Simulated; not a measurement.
# The crystal structure of LuCrO₃

LuCrO₃ in the orthorhombic space group Pnma, with a = 5.474 Å, b = 7.421 Å and c = 5.116 Å. The picture shows the structure after relaxing cell and atoms with PBEsol.

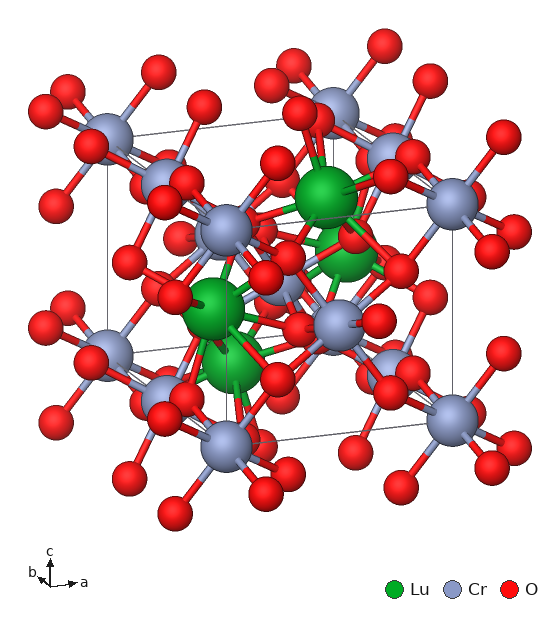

Thin lines mark the conventional cell. Atoms beyond the cell are drawn where they complete the neighbours of those inside.

**How many O atoms surround each Lu, and how far away?** Eight O, 2.16–2.62 Å away.

**How many O atoms surround each Cr, and how are they arranged?** Six O, at the corners of an octahedron, 1.97 Å away.

Cost of the run (cell relaxation, PBEsol, spin-polarised, LuCrO3, 20 atoms, k-mesh 4×4×4, cutoff 1360.6 eV): 9 min of wall time on 4 threads of Intel Xeon 6975P-C (Granite Rapids), shared host.
